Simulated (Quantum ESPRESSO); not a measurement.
## PbSe (Clausthalite): functionals and potentials for phonons

Aim: how far do the phonons of PbSe (Clausthalite) hang on the functional and the potentials?

Calculated with Quantum ESPRESSO 7.5; DFT LDA, scalar-relativistic, plane waves, PseudoDojo norm-conserving pseudopotentials.

**1. The structure**

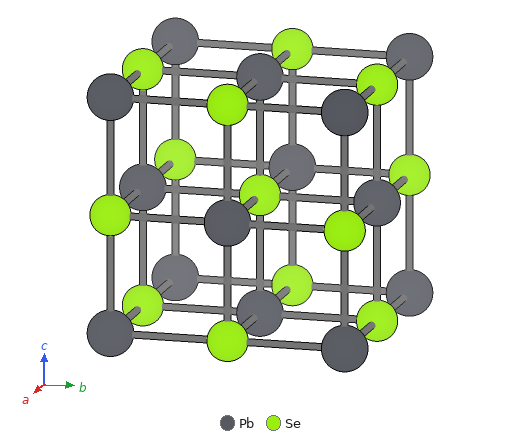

The cell as given, slightly off an axis (lead dark grey, selenium green). This picture shows the conventional cell, with its axes. Some periodic images of atoms are drawn too.

**2. A probe with smearing**

Before anything dear is run, a loose run with smearing shows whether this is a metal and how far the cell is from rest.

Contents of probe.in:

```
&CONTROL
  calculation = 'scf'
  prefix      = 'x'
  outdir      = './tmp'
  pseudo_dir  = './pseudo'
  tprnfor     = .true.
  tstress     = .true.
  verbosity   = 'high'
/
&SYSTEM
  ibrav       = 0
  nat         = 2
  ntyp        = 2
  ecutwfc     = 86.0
  occupations = 'smearing'
  smearing    = 'gaussian'
  degauss     = 0.01
/
&ELECTRONS
  conv_thr         = 1.0d-07
  mixing_beta      = 0.7
  electron_maxstep = 100
/
ATOMIC_SPECIES
 Pb    207.2000  Pb.upf
 Se     78.9710  Se.upf
CELL_PARAMETERS angstrom
    -3.060650000    0.000000000    3.060650000
     0.000000000    3.060650000    3.060650000
    -3.060650000    3.060650000    0.000000000
ATOMIC_POSITIONS crystal
 Pb     0.000000000   0.000000000   0.000000000
 Se     0.500000000   0.500000000   0.500000000
K_POINTS automatic
 6 6 6 0 0 0
```

Started as:

```console
$ OMP_NUM_THREADS=1 mpirun -n 4 pw.x -nk 4 -in probe.in > probe.out
```

What it wrote:

```text
[banners, grids, parts of the stress and lines that vanish by symmetry left out]
Program PWSCF v.7.5
     Message from routine setup:
     using ibrav=0 with symmetry is DISCOURAGED, use correct ibrav instead
[...]
kinetic-energy cutoff     =      86.0000  Ry
     charge density cutoff     =     344.0000  Ry
     scf convergence threshold =      1.0E-07
[...]
Exchange-correlation= SLA  PW   NOGX NOGC
                           (   1   4   0   0   0   0   0)
[...]
48 Sym. Ops., with inversion, found
[...]
(     0          1          0      )
                  (     0          0          1      )
[...]
(  0.0000000  1.0000000  0.0000000 )
                  ( -0.0000000 -0.0000000  1.0000000 )
[...]
(     1          0         -1      )
                  (     0          0         -1      )
[...]
( -0.0000000 -1.0000000 -0.0000000 )
[...]
(     0          1         -1      )
                  (     0          1          0      )
[...]
( -1.0000000  0.0000000  0.0000000 )
                  (  0.0000000  1.0000000 -0.0000000 )
[...]
number of k points=    16  Gaussian smearing, width (Ry)=  0.0100
[...]
End of self-consistent calculation
[...]
the Fermi energy is     9.2164 ev
!    total energy              =    -382.96207425 Ry
[...]
convergence has been achieved in   7 iterations
[...]
atom    1 type  1   force =     0.00000000    0.00000000   -0.00000000
     atom    2 type  2   force =     0.00000000    0.00000000    0.00000000
[...]
Total force =     0.000000     Total SCF correction =     0.000000
[...]
total   stress  (Ry/bohr**3)                   (kbar)     P=      -22.59
[...]
XML data file, charge density, pseudopotentials, collected wavefunctions

   JOB DONE.
```

Elapsed: 5.8 s, on 4 MPI ranks of Arm Neoverse V2, shared host.

Read from the output:

* volume per atom: 28.67 Å³
* pressure: -2.259 GPa
* gap on the k-mesh: 0.1944 eV

A gap of 0.19 eV on this mesh is too small to trust, so smearing is kept; the start stands at -2.3 GPa.

**3. Relaxing the cell and atoms**

The relaxation runs at a cutoff a fifth above that of the response, since stress converges more slowly with the basis than frequencies do. Forces and stress are brought to rest with tight thresholds.

Contents of relax.in:

```
&CONTROL
  calculation   = 'vc-relax'
  prefix        = 'x'
  outdir        = './tmp'
  pseudo_dir    = './pseudo'
  tprnfor       = .true.
  tstress       = .true.
  forc_conv_thr = 2.0d-05
  etot_conv_thr = 1.0d-07
  nstep         = 40
/
&SYSTEM
  ibrav       = 0
  nat         = 2
  ntyp        = 2
  ecutwfc     = 103
  occupations = 'smearing'
  smearing    = 'gaussian'
  degauss     = 0.002
/
&ELECTRONS
  conv_thr         = 1.0d-11
  mixing_beta      = 0.7
  electron_maxstep = 100
/
&IONS
/
&CELL
  press_conv_thr = 0.2
/
ATOMIC_SPECIES
 Pb    207.2000  Pb.upf
 Se     78.9710  Se.upf
CELL_PARAMETERS angstrom
    -3.060650000    0.000000000    3.060650000
     0.000000000    3.060650000    3.060650000
    -3.060650000    3.060650000    0.000000000
ATOMIC_POSITIONS crystal
 Pb     0.000000000   0.000000000   0.000000000
 Se     0.500000000   0.500000000   0.500000000
K_POINTS automatic
 10 10 10 0 0 0
```

Started as:

```console
$ OMP_NUM_THREADS=1 mpirun -n 4 pw.x -nk 4 -in relax.in > relax.out
```

What it wrote:

```text
[banners, grids, parts of the stress and lines that vanish by symmetry left out]
[banner, memory and clock lines left out]
Program PWSCF v.7.5

[...]
kinetic-energy cutoff     =     103.0000  Ry
     charge density cutoff     =     412.0000  Ry
     scf convergence threshold =      1.0E-11
[...]
energy convergence thresh.=      1.0E-07
     force convergence thresh. =      2.0E-05
     press convergence thresh. =      2.0E-01
     Exchange-correlation= SLA  PW   NOGX NOGC
                           (   1   4   0   0   0   0   0)
[...]
48 Sym. Ops., with inversion, found
[...]
number of k points=    47  Gaussian smearing, width (Ry)=  0.0020
[...]
End of self-consistent calculation
[...]
the Fermi energy is     9.2196 ev
!    total energy              =    -382.96173908 Ry
[...]
convergence has been achieved in  12 iterations
[...]
atom    1 type  1   force =     0.00000000    0.00000000    0.00000000
     atom    2 type  2   force =    -0.00000000   -0.00000000   -0.00000000
     Total force =     0.000000     Total SCF correction =     0.000000
[...]
total   stress  (Ry/bohr**3)                   (kbar)     P=      -21.14
[...]
number of bfgs steps    =   0
[...]
CELL_PARAMETERS (angstrom)
[...]
ATOMIC_POSITIONS (crystal)
Pb              -0.0000000000        0.0000000000       -0.0000000000
Se               0.5000000000        0.5000000000        0.5000000000
[...]
New effective cutoffs (rho, wfc):  414.85  103.73
[...]
End of self-consistent calculation
[...]
the Fermi energy is     9.3930 ev
!    total energy              =    -382.96226077 Ry
[...]
convergence has been achieved in   7 iterations
[...]
atom    1 type  1   force =     0.00000000    0.00000000    0.00000000
     atom    2 type  2   force =     0.00000000    0.00000000    0.00000000
     Total force =     0.000000     Total SCF correction =     0.000000
[...]
total   stress  (Ry/bohr**3)                   (kbar)     P=      -15.73
[...]
number of bfgs steps    =   1
[...]
CELL_PARAMETERS (angstrom)
[...]
ATOMIC_POSITIONS (crystal)
Pb              -0.0000000000        0.0000000000       -0.0000000000
Se               0.5000000000        0.5000000000        0.5000000000
[...]
New effective cutoffs (rho, wfc):  419.37  104.86
[...]
End of self-consistent calculation
[...]
the Fermi energy is     9.6585 ev
!    total energy              =    -382.96274179 Ry
[...]
convergence has been achieved in   8 iterations
[...]
atom    1 type  1   force =     0.00000000    0.00000000    0.00000000
     atom    2 type  2   force =     0.00000000    0.00000000    0.00000000
     Total force =     0.000000     Total SCF correction =     0.000000
[...]
total   stress  (Ry/bohr**3)                   (kbar)     P=       -7.05
[...]
number of bfgs steps    =   2
[...]
CELL_PARAMETERS (angstrom)
[...]
ATOMIC_POSITIONS (crystal)
[...]
New effective cutoffs (rho, wfc):  423.03  105.78
[...]
End of self-consistent calculation
[...]
the Fermi energy is     9.8744 ev
!    total energy              =    -382.96285433 Ry
[...]
convergence has been achieved in   8 iterations
[...]
atom    1 type  1   force =     0.00000000    0.00000000    0.00000000
     atom    2 type  2   force =    -0.00000000   -0.00000000   -0.00000000
     Total force =     0.000000     Total SCF correction =     0.000000
[...]
total   stress  (Ry/bohr**3)                   (kbar)     P=        0.32
[...]
number of bfgs steps    =   3
[...]
CELL_PARAMETERS (angstrom)
[...]
ATOMIC_POSITIONS (crystal)
[...]
New effective cutoffs (rho, wfc):  422.87  105.74
[...]
End of self-consistent calculation
[...]
the Fermi energy is     9.8650 ev
!    total energy              =    -382.96285455 Ry
[...]
convergence has been achieved in   6 iterations
[...]
atom    1 type  1   force =    -0.00000000   -0.00000000    0.00000000
     atom    2 type  2   force =    -0.00000000   -0.00000000    0.00000000
     Total force =     0.000000     Total SCF correction =     0.000000
[...]
total   stress  (Ry/bohr**3)                   (kbar)     P=       -0.00
[...]
number of bfgs steps    =   4
[...]
small trust_radius: resetting bfgs history
[...]
CELL_PARAMETERS (angstrom)
[...]
ATOMIC_POSITIONS (crystal)
[...]
New effective cutoffs (rho, wfc):  422.87  105.74
[...]
End of self-consistent calculation
[...]
the Fermi energy is     9.8651 ev
!    total energy              =    -382.96285455 Ry
[...]
convergence has been achieved in   2 iterations
[...]
atom    1 type  1   force =     0.00000000   -0.00000000   -0.00000000
     atom    2 type  2   force =     0.00000000    0.00000000    0.00000000
     Total force =     0.000000     Total SCF correction =     0.000000
[...]
total   stress  (Ry/bohr**3)                   (kbar)     P=       -0.00
[...]
bfgs converged in   6 scf cycles and   5 bfgs steps
[...]
End of BFGS Geometry Optimization
     Final enthalpy           =    -382.9628545499 Ry
     File ./tmp/x.bfgs deleted, as requested
[...]
CELL_PARAMETERS (angstrom)
[...]
ATOMIC_POSITIONS (crystal)
Pb              -0.0000000000        0.0000000000       -0.0000000000
Se               0.5000000000        0.5000000000        0.5000000000
[...]
Final scf calculation at the relaxed structure.
[...]
kinetic-energy cutoff     =     103.0000  Ry
     charge density cutoff     =     412.0000  Ry
     scf convergence threshold =      1.0E-13
[...]
press convergence thresh. =      2.0E-01
     Exchange-correlation= SLA  PW   NOGX NOGC
                           (   1   4   0   0   0   0   0)
[...]
48 Sym. Ops., with inversion, found
[...]
number of k points=    47  Gaussian smearing, width (Ry)=  0.0020
[...]
c_bands:  1 eigenvalues not converged
[...]
End of self-consistent calculation
[...]
the Fermi energy is     9.8651 ev
!    total energy              =    -382.96284947 Ry
[...]
convergence has been achieved in  12 iterations
[...]
atom    1 type  1   force =    -0.00000000   -0.00000000   -0.00000000
     atom    2 type  2   force =     0.00000000    0.00000000    0.00000000
     Total force =     0.000000     Total SCF correction =     0.000000
[...]
total   stress  (Ry/bohr**3)                   (kbar)     P=        0.00
[...]
XML data file, charge density, pseudopotentials, collected wavefunctions
```

Wall time 2.6 min (4 MPI ranks).

Step by step:

```csv
step,energy less that of the first step (eV),largest force (eV/Å),pressure (GPa),volume (Å³)
1,0.0000,0.0000,-2.11,57.34
2,-0.0071,0.0000,-1.57,56.73
3,-0.0136,0.0000,-0.70,55.81
4,-0.0152,0.0000,0.03,55.09
5,-0.0152,0.0000,0.00,55.12
6,-0.0152,0.0000,0.00,55.12
7,-0.0151,0.0000,0.00,55.12
```

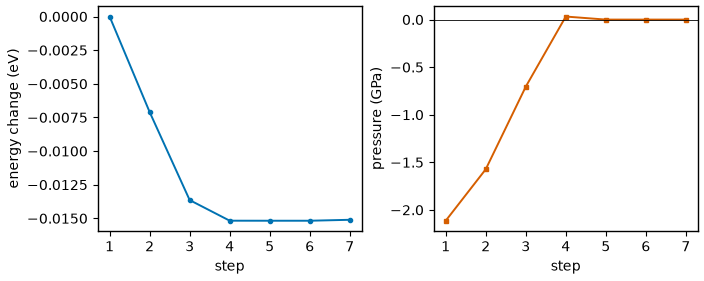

Energy and pressure along the relaxation.

```csv
"conventional cell, symmetrised",before,after,change
a (Å),6.121,6.041,-1.3 %
b (Å),6.121,6.041,-1.3 %
c (Å),6.121,6.041,-1.3 %
volume (Å³/atom),28.67,27.56,-3.9 %
```

Final coordinates:

```
CELL_PARAMETERS angstrom
-3.02058 0.00000 3.02058
0.00000 3.02058 3.02058
-3.02058 3.02058 0.00000
ATOMIC_POSITIONS crystal
Pb 0.00000 0.00000 0.00000
Se 0.50000 0.50000 0.50000
```

The last row of the table of steps is pw.x's closing run on a basis chosen anew for the final cell, so its energy can jump.

Numbers from this step:

```yaml
volume_per_atom: 27.56 Å³
pressure: 0 GPa
gap_on_the_k_mesh: 0.05780 eV
```

The volume changes by -3.9 % from the cell with which this run began.

**4. Self-consistent run for the response**

The response is built on this ground state, so it is converged far tighter than an energy would need. Smearing stays on, as the first look found no gap above 0.3 eV.

Contents of scf.in:

```
&CONTROL
  calculation = 'scf'
  prefix      = 'x'
  outdir      = './tmp'
  pseudo_dir  = './pseudo'
  tprnfor     = .true.
  tstress     = .true.
/
&SYSTEM
  ibrav       = 0
  nat         = 2
  ntyp        = 2
  ecutwfc     = 86.0
  occupations = 'smearing'
  smearing    = 'gaussian'
  degauss     = 0.002
/
&ELECTRONS
  conv_thr         = 1.0d-12
  mixing_beta      = 0.7
  electron_maxstep = 100
/
ATOMIC_SPECIES
 Pb    207.2000  Pb.upf
 Se     78.9710  Se.upf
CELL_PARAMETERS angstrom
    -3.020580898    0.000000000    3.020580898
     0.000000000    3.020580898    3.020580898
    -3.020580898    3.020580898    0.000000000
ATOMIC_POSITIONS crystal
 Pb     0.000000000   0.000000000   0.000000000
 Se     0.500000000   0.500000000   0.500000000
K_POINTS automatic
 12 12 12 0 0 0
```

Started as:

```console
$ OMP_NUM_THREADS=1 mpirun -n 4 pw.x -nk 4 -in scf.in > scf.out
```

What it wrote:

```text
[banners, grids, parts of the stress and lines that vanish by symmetry left out]
[banner, memory and clock lines left out]
Program PWSCF v.7.5

[...]
kinetic-energy cutoff     =      86.0000  Ry
     charge density cutoff     =     344.0000  Ry
     scf convergence threshold =      1.0E-12
[...]
Exchange-correlation= SLA  PW   NOGX NOGC
                           (   1   4   0   0   0   0   0)
[...]
48 Sym. Ops., with inversion, found
[...]
number of k points=    72  Gaussian smearing, width (Ry)=  0.0020
[...]
End of self-consistent calculation
[...]
the Fermi energy is     9.8653 ev
!    total energy              =    -382.96279847 Ry
[...]
convergence has been achieved in  12 iterations
[...]
atom    1 type  1   force =    -0.00000000   -0.00000000   -0.00000000
     atom    2 type  2   force =    -0.00000000    0.00000000   -0.00000000
     Total force =     0.000000     Total SCF correction =     0.000000
[...]
total   stress  (Ry/bohr**3)                   (kbar)     P=        0.02
[...]
XML data file, charge density, pseudopotentials, collected wavefunctions
```

It took 28 s on 4 MPI ranks.

This step gave:

```
pressure          : 0.002 GPa
gap on the k-mesh : 0.05770 eV
```

The cell stands at 0.002 GPa, close enough for phonons.

(Part 1 of 6 ends here.)

[Host names and launcher messages were left out of these logs when they were recorded.]

[Logs are printed without paths, hosts, clocks, repeated set-up lines and the standing remarks that a program may print on its own settings, such as how far it seeks lower states.]

[Hosts, paths, dates, database ids (printed as entryN), source tags and the programs' standing remarks are cut or masked in the printed files.]
